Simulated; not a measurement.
# Preparing La2O3 (P-3m1) as a host crystal

Aim: the runs on the perfect crystal La2O3 (P-3m1) that a defect calculation needs first.

Main program and level: unnamed code; plane-wave PAW DFT, PBE; single point of the host's primitive cell on a dense mesh; PAW set soft_1, in the first sound run; inputs show where later runs differ.

### Step 1. The starting structure

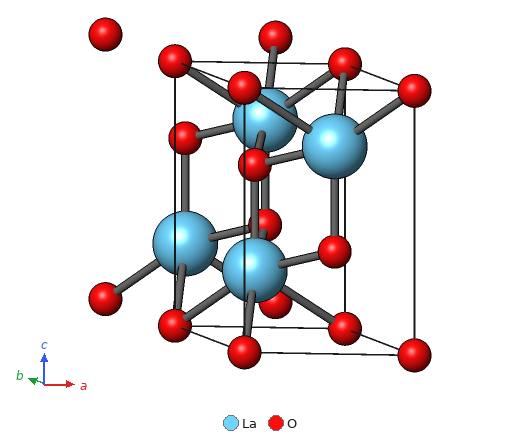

The cell as given, slightly off an axis (lanthanum blue, oxygen red). 1×2×1 cells are drawn. Bonds to atoms that aren't drawn are left out. Some periodic images of atoms are drawn too.

### Step 2. Primitive cell on a dense mesh

A dense mesh gives the host's converged energy, against which the supercell's sampling is tested.

Contents of dense/input.yaml:

```yaml
crystal:
  lattice:
    - [3.9405726823, -2.89e-08, 0.0]
    - [-1.9702863161, 3.4126360628, 0.0]
    - [0.0, 0.0, 6.1878595037]
  atoms:
    - { symbol: La, position: [0.6666666667, 0.3333333333, 0.7526292119] }
    - { symbol: La, position: [0.3333333333, 0.6666666667, 0.2473707881] }
    - { symbol: O, position: [0.6666666667, 0.3333333333, 0.3546877271] }
    - { symbol: O, position: [0.3333333333, 0.6666666667, 0.6453122729] }
    - { symbol: O, position: [0.0, 0.0, 0.0] }
basis:
  ecutwfc: 420
  xc_grid: 2
hamiltonian:
  xc: pbe
  pseudopotentials: { kind: paw, paw: { folder: soft_1 } }
kpoints:
  mp_grid: { grid: [8, 8, 5] }
scf:
  occupations: { method: fermi_dirac, width: 0.01 }
  max_iter: 80
```

On the command line:

```sh
$ dft run input.yaml --threads 4 --pin off --max-ram 7536MiB --backend cpu --events-out ev --progress --plain --runs-dir out
```

Numbers of over 12 decimals in the logs are rounded to 6 here.

The program printed:

```text
Engine: dft, aarch64-unknown-linux-gnu
Pseudopotentials: kind: paw
Pseudopotential: La, paw, valence charge 11, recommended cutoff 420 eV (normal), soft_1/La.paw
Pseudopotential: O, paw, valence charge 6, recommended cutoff 420 eV (normal), soft_1/O.paw
Functional definition: PBE
  parameter kappa = 0.804
  parameter beta = 0.066725
  exchange = pbe_x(kappa = kappa, mu = beta*pi^2/3)
  correlation = pbe_c(beta = beta)
Crystal: 5 atoms, lattice volume = 83.213 Å³
Basis set: ecut = 420 eV, 1665 PW (Γ), exchange–correlation on 54×54×90 points (8 copies of the dense FFT grid, shifted against one another)
Bands: 25, of which v1, the nominal top of the filled ones, is band 20 counted from 1 (19 counted from 0)
Symmetry: 12 space group operations
Space group: P-3m1 (ITA 164), of the structure as read, at distance tolerance 4.4e-5 Å
k-points: 40 of 320
Non-local potential: La, projectors of the file, l = 0: 3, l = 1: 2, l = 2: 2, l = 3: 3
Non-local potential: O, projectors of the file, l = 0: 2, l = 1: 2, l = 2: 1
PAW form: soft (Blöchl's): semilocal exchange-correlation on the pseudo side does not see the compensation charge
PAW one-centre angular grid: La, 590 points (default); XC on 64 Gauss nodes
PAW one-centre angular grid: O, 110 points (default); XC on 64 Gauss nodes
Initial density: superposition of atomic densities (chi_scale 0.1, normalization cell, long waves kept (reshape's long-wave potential 0.03 eV rms))
Initial wavefunctions: pseudopotential atomic-orbital guess
Functional: x = pbe(κ = 0.804, μ = 0.219515), c = pbe(β = 0.066725)
SCF iter   1: F=—  HF=-14212.872398 eV  |F-HF|=—  |Δ(HF+E_count)|=         —  Δρ=6.19e-2  dr2=3.02e0  ethr=3.10e-3  ⟨swp⟩=5.2  Hψ=4456  notcnv=0
preconditioner: auto → Resta (q_TF=auto, 2.415 Å⁻¹)  ε∞=5.4  [insulator: Δε(μ)=2.938 eV  Ē_g=11.590 eV  σ=0.010 eV  W_gap=1.00  n_scr=22 (ndim 8)  ℏωp=24.4 eV  f_vac=0.000  D(μ)=0.00/eV (n_scr^D=0)  ε∞_Penn≈5.4]
SCF iter   2: F=—  HF=-14212.555298 eV  |F-HF|=—  |Δ(HF+E_count)|=   3.17e-1  Δρ=3.11e-2  dr2=1.01e0  ethr=3.10e-3  ⟨swp⟩=5.5  Hψ=2601  notcnv=0  defer=42
SCF iter   3: F=—  HF=-14212.470770 eV  |F-HF|=—  |Δ(HF+E_count)|=   8.45e-2  Δρ=1.62e-2  dr2=2.78e-1  ethr=2.52e-3  ⟨swp⟩=2.4  Hψ=1700  notcnv=0  defer=40
SCF iter   4: F=—  HF=-14212.489487 eV  |F-HF|=—  |Δ(HF+E_count)|=   1.87e-2  Δρ=5.82e-3  dr2=3.58e-2  ethr=6.95e-4  ⟨swp⟩=5.1  Hψ=2388  notcnv=0  defer=41
SCF iter   5: F=—  HF=-14212.495028 eV  |F-HF|=—  |Δ(HF+E_count)|=   5.54e-3  Δρ=3.57e-3  dr2=1.08e-2  ethr=8.95e-5  ⟨swp⟩=5.1  Hψ=2159  notcnv=0  defer=40
SCF iter   6: F=—  HF=-14212.495625 eV  |F-HF|=—  |Δ(HF+E_count)|=   5.97e-4  Δρ=1.00e-3  dr2=8.85e-4  ethr=2.71e-5  ⟨swp⟩=3.1  Hψ=1612  notcnv=0  defer=1
automatic band count: iteration 6 solves 24 bands in place of 25: the levels show a gap, and the empty bands left out lie too high to hold charge; the band table lists the bands solved (type scf.n_extra_bands for more)
SCF iter   7: F=—  HF=-14212.497166 eV  |F-HF|=—  |Δ(HF+E_count)|=   1.54e-3  Δρ=2.09e-4  dr2=4.74e-5  ethr=2.21e-6  ⟨swp⟩=4.2  Hψ=2105  notcnv=0  defer=2
SCF iter   8: F=—  HF=-14212.497237 eV  |F-HF|=—  |Δ(HF+E_count)|=   7.04e-5  Δρ=5.56e-5  dr2=3.44e-6  ethr=1.19e-7  ⟨swp⟩=2.3  Hψ=1874  notcnv=0  defer=1
SCF iter   9: F=—  HF=-14212.497239 eV  |F-HF|=—  |Δ(HF+E_count)|=   2.82e-6  Δρ=1.80e-5  dr2=2.95e-7  ethr=8.60e-9  ⟨swp⟩=2.4  Hψ=1830  notcnv=0
SCF iter  10: F=-14212.497240 eV  HF=-14212.497240 eV  |F-HF|=4.64e-9  |Δ(HF+E_count)|=   5.81e-8  Δρ=2.67e-6  dr2=8.45e-9  ethr=2.50e-10  ⟨swp⟩=3.0  Hψ=2385  notcnv=0
SCF 1 converged in 10 iterations: F = -14212.497240 eV  dr2 = 8.45e-9
  greatest PAW one-centre occupation: 0.971 electrons in one spin orbital (limit 2), on the La atom at site 1 (counted from 0), in its partial waves of l = 0
SCF converged after 10 iterations
Free energy (F): -14212.497240 eV
Harris-Foulkes:  -14212.497240 eV  (|F-HF|=4.64e-9)
Internal energy: -14212.497240 eV  (E = F + TS)
E sigma→0 (E₀):  -14212.497240 eV
Fermi energy:    11.311270 eV
--- Per-component energies (eV) ---
  E_band       = -18.637833
  E_kinetic    = 879.875624
  E_local      = -1516.170332  (includes V_loc(G=0)·N_el)
  E_nonlocal   = 331.260422
  E_hartree    = 565.189978
  E_xc         = -503.916587
  E_vxc        = -568.401394  (∫ρ·V_xc dr)
  E_paw        = -11320.966662  (= ΣΔE_a)
  E_vpaw       = -275.586012  (= ΣTr[D̂ρ^β])
  E_aug_tail   = 0.002256  (compensation charges beyond the density's cutoff)
  E_ewald      = -2647.771938
  E_smearing   = -0.000000  (= −TS)
  E_closure    = 0.000000  (closes the sum)
  Σ components = -14212.497240   (vs F -14212.497240, Δ=0.00e0)
```

It took 1.9 s on 4 threads of Arm Neoverse V2, shared host; peak memory 0.4 GiB; 5.5 s of CPU time.

### Step 3. Self-consistent run

This step: plane-wave PAW DFT, PBE; single point of the defect-free supercell, a test of its k-points; PAW set soft_1.

System of this step: La2O3 (P-3m1). The cell holds 90 atoms: 36 La and 54 O. Its edges and angles: a = 11.822 Å, b = 11.822 Å, c = 12.376 Å, α = 90.0°, β = 90.0°, γ = 120.0°.

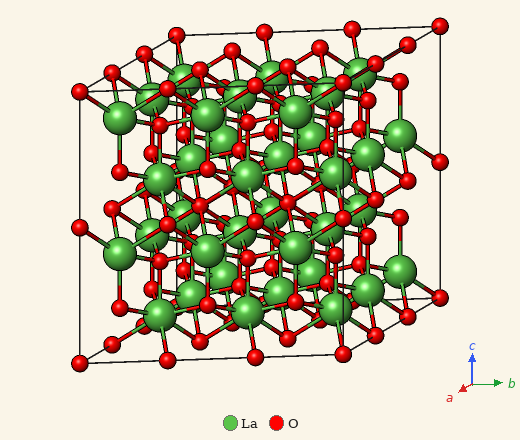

The cell of this step (lanthanum green, oxygen red). Bonds to atoms that aren't drawn are left out. Some periodic images of atoms are drawn too.

Contents of pristine.sampling/input.yaml:

```yaml
crystal:
  lattice:
    - [11.8217180469, -8.68e-08, 0.0]
    - [-5.9108589483, 10.2379081884, 0.0]
    - [0.0, 0.0, 12.3757190073]
  atoms:
    - { symbol: La, position: [0.2222222222, 0.1111111111, 0.376314606] }
    - { symbol: La, position: [0.1111111111, 0.2222222222, 0.123685394] }
    - { symbol: O, position: [0.2222222222, 0.1111111111, 0.1773438636] }
    - { symbol: O, position: [0.1111111111, 0.2222222222, 0.3226561364] }
    - { symbol: O, position: [0.0, 0.0, 0.0] }
    - { symbol: La, position: [0.2222222222, 0.1111111111, 0.876314606] }
    - { symbol: La, position: [0.1111111111, 0.2222222222, 0.623685394] }
    - { symbol: O, position: [0.2222222222, 0.1111111111, 0.6773438636] }
    - { symbol: O, position: [0.1111111111, 0.2222222222, 0.8226561364] }
    - { symbol: O, position: [0.0, 0.0, 0.5] }
    - { symbol: La, position: [0.2222222222, 0.4444444444, 0.376314606] }
    - { symbol: La, position: [0.1111111111, 0.5555555556, 0.123685394] }
    - { symbol: O, position: [0.2222222222, 0.4444444444, 0.1773438636] }
    - { symbol: O, position: [0.1111111111, 0.5555555556, 0.3226561364] }
    - { symbol: O, position: [0.0, 0.3333333333, 0.0] }
    - { symbol: La, position: [0.2222222222, 0.4444444444, 0.876314606] }
    - { symbol: La, position: [0.1111111111, 0.5555555556, 0.623685394] }
    - { symbol: O, position: [0.2222222222, 0.4444444444, 0.6773438636] }
    - { symbol: O, position: [0.1111111111, 0.5555555556, 0.8226561364] }
    - { symbol: O, position: [0.0, 0.3333333333, 0.5] }
    - { symbol: La, position: [0.2222222222, 0.7777777778, 0.376314606] }
    - { symbol: La, position: [0.1111111111, 0.8888888889, 0.123685394] }
    - { symbol: O, position: [0.2222222222, 0.7777777778, 0.1773438636] }
    - { symbol: O, position: [0.1111111111, 0.8888888889, 0.3226561364] }
    - { symbol: O, position: [0.0, 0.6666666667, 0.0] }
    - { symbol: La, position: [0.2222222222, 0.7777777778, 0.876314606] }
    - { symbol: La, position: [0.1111111111, 0.8888888889, 0.623685394] }
    - { symbol: O, position: [0.2222222222, 0.7777777778, 0.6773438636] }
    - { symbol: O, position: [0.1111111111, 0.8888888889, 0.8226561364] }
    - { symbol: O, position: [0.0, 0.6666666667, 0.5] }
    - { symbol: La, position: [0.5555555556, 0.1111111111, 0.376314606] }
    - { symbol: La, position: [0.4444444444, 0.2222222222, 0.123685394] }
    - { symbol: O, position: [0.5555555556, 0.1111111111, 0.1773438636] }
    - { symbol: O, position: [0.4444444444, 0.2222222222, 0.3226561364] }
    - { symbol: O, position: [0.3333333333, 0.0, 0.0] }
    - { symbol: La, position: [0.5555555556, 0.1111111111, 0.876314606] }
    - { symbol: La, position: [0.4444444444, 0.2222222222, 0.623685394] }
    - { symbol: O, position: [0.5555555556, 0.1111111111, 0.6773438636] }
    - { symbol: O, position: [0.4444444444, 0.2222222222, 0.8226561364] }
    - { symbol: O, position: [0.3333333333, 0.0, 0.5] }
    - { symbol: La, position: [0.5555555556, 0.4444444444, 0.376314606] }
    - { symbol: La, position: [0.4444444444, 0.5555555556, 0.123685394] }
    - { symbol: O, position: [0.5555555556, 0.4444444444, 0.1773438636] }
    - { symbol: O, position: [0.4444444444, 0.5555555556, 0.3226561364] }
    - { symbol: O, position: [0.3333333333, 0.3333333333, 0.0] }
    - { symbol: La, position: [0.5555555556, 0.4444444444, 0.876314606] }
    - { symbol: La, position: [0.4444444444, 0.5555555556, 0.623685394] }
    - { symbol: O, position: [0.5555555556, 0.4444444444, 0.6773438636] }
    - { symbol: O, position: [0.4444444444, 0.5555555556, 0.8226561364] }
    - { symbol: O, position: [0.3333333333, 0.3333333333, 0.5] }
    - { symbol: La, position: [0.5555555556, 0.7777777778, 0.376314606] }
    - { symbol: La, position: [0.4444444444, 0.8888888889, 0.123685394] }
    - { symbol: O, position: [0.5555555556, 0.7777777778, 0.1773438636] }
    - { symbol: O, position: [0.4444444444, 0.8888888889, 0.3226561364] }
    - { symbol: O, position: [0.3333333333, 0.6666666667, 0.0] }
    - { symbol: La, position: [0.5555555556, 0.7777777778, 0.876314606] }
    - { symbol: La, position: [0.4444444444, 0.8888888889, 0.623685394] }
    - { symbol: O, position: [0.5555555556, 0.7777777778, 0.6773438636] }
    - { symbol: O, position: [0.4444444444, 0.8888888889, 0.8226561364] }
    - { symbol: O, position: [0.3333333333, 0.6666666667, 0.5] }
    - { symbol: La, position: [0.8888888889, 0.1111111111, 0.376314606] }
    - { symbol: La, position: [0.7777777778, 0.2222222222, 0.123685394] }
    - { symbol: O, position: [0.8888888889, 0.1111111111, 0.1773438636] }
    - { symbol: O, position: [0.7777777778, 0.2222222222, 0.3226561364] }
    - { symbol: O, position: [0.6666666667, 0.0, 0.0] }
    - { symbol: La, position: [0.8888888889, 0.1111111111, 0.876314606] }
    - { symbol: La, position: [0.7777777778, 0.2222222222, 0.623685394] }
    - { symbol: O, position: [0.8888888889, 0.1111111111, 0.6773438636] }
    - { symbol: O, position: [0.7777777778, 0.2222222222, 0.8226561364] }
    - { symbol: O, position: [0.6666666667, 0.0, 0.5] }
    - { symbol: La, position: [0.8888888889, 0.4444444444, 0.376314606] }
    - { symbol: La, position: [0.7777777778, 0.5555555556, 0.123685394] }
    - { symbol: O, position: [0.8888888889, 0.4444444444, 0.1773438636] }
    - { symbol: O, position: [0.7777777778, 0.5555555556, 0.3226561364] }
    - { symbol: O, position: [0.6666666667, 0.3333333333, 0.0] }
    - { symbol: La, position: [0.8888888889, 0.4444444444, 0.876314606] }
    - { symbol: La, position: [0.7777777778, 0.5555555556, 0.623685394] }
    - { symbol: O, position: [0.8888888889, 0.4444444444, 0.6773438636] }
    - { symbol: O, position: [0.7777777778, 0.5555555556, 0.8226561364] }
    - { symbol: O, position: [0.6666666667, 0.3333333333, 0.5] }
    - { symbol: La, position: [0.8888888889, 0.7777777778, 0.376314606] }
    - { symbol: La, position: [0.7777777778, 0.8888888889, 0.123685394] }
    - { symbol: O, position: [0.8888888889, 0.7777777778, 0.1773438636] }
    - { symbol: O, position: [0.7777777778, 0.8888888889, 0.3226561364] }
    - { symbol: O, position: [0.6666666667, 0.6666666667, 0.0] }
    - { symbol: La, position: [0.8888888889, 0.7777777778, 0.876314606] }
    - { symbol: La, position: [0.7777777778, 0.8888888889, 0.623685394] }
    - { symbol: O, position: [0.8888888889, 0.7777777778, 0.6773438636] }
    - { symbol: O, position: [0.7777777778, 0.8888888889, 0.8226561364] }
    - { symbol: O, position: [0.6666666667, 0.6666666667, 0.5] }
basis:
  ecutwfc: 420
  xc_grid: 2
hamiltonian:
  xc: pbe
  pseudopotentials: { kind: paw, paw: { folder: soft_1 } }
kpoints:
  mp_grid: { grid: [1, 1, 1] }
scf:
  occupations: { method: fermi_dirac, width: 0.01 }
  max_iter: 80
```

The program printed:

```text
[...]
Crystal: 90 atoms, lattice volume = 1497.829 Å³
Basis set: ecut = 420 eV, 29333 PW (Γ), exchange–correlation on 160×160×180 points (8 copies of the dense FFT grid, shifted against one another)
Bands: 450, of which v1, the nominal top of the filled ones, is band 360 counted from 1 (359 counted from 0)
Symmetry: 216 space group operations
[...]
k-points: 1
[...]
SCF iter   1: F=—  HF=-255831.745417 eV  |F-HF|=—  |Δ(HF+E_count)|=         —  Δρ=6.20e-2  dr2=5.45e1  ethr=3.10e-3  ⟨swp⟩=7.0  Hψ=1952  notcnv=0
[...]
SCF iter  10: F=-255824.982830 eV  HF=-255824.982830 eV  |F-HF|=1.33e-7  |Δ(HF+E_count)|=   1.16e-6  Δρ=2.51e-6  dr2=1.20e-7  ethr=1.39e-10  ⟨swp⟩=3.0  Hψ=1141  notcnv=0
SCF 1 converged in 10 iterations: F = -255824.982830 eV  dr2 = 1.20e-7
[...]
SCF converged after 10 iterations
Free energy (F): -255824.982830 eV
[...]
Internal energy: -255824.982830 eV  (E = F + TS)
E sigma→0 (E₀):  -255824.982830 eV
Fermi energy:    11.305712 eV
[...]
```

Elapsed: 18 s, on 4 threads; peak memory 2.3 GiB; 66 s of CPU time.

This step gave:

```yaml
energy_over_dense_mesh: -3.61e-4 eV/atom
```

[end of part 1 of 3]

[Logs are printed without paths, hosts, clocks, repeated set-up lines and the standing remarks that a program may print on its own settings, such as how far it seeks lower states.]

[Hosts, paths, dates, database ids (printed as entryN), source tags and the programs' standing remarks are cut or masked in the printed files.]

[Runs of the host that timed out are not shown.]

[For some hosts the program warned that the k-mesh of the response run may be too coarse for force constants and the static dielectric constant; such warnings are not always shown.]
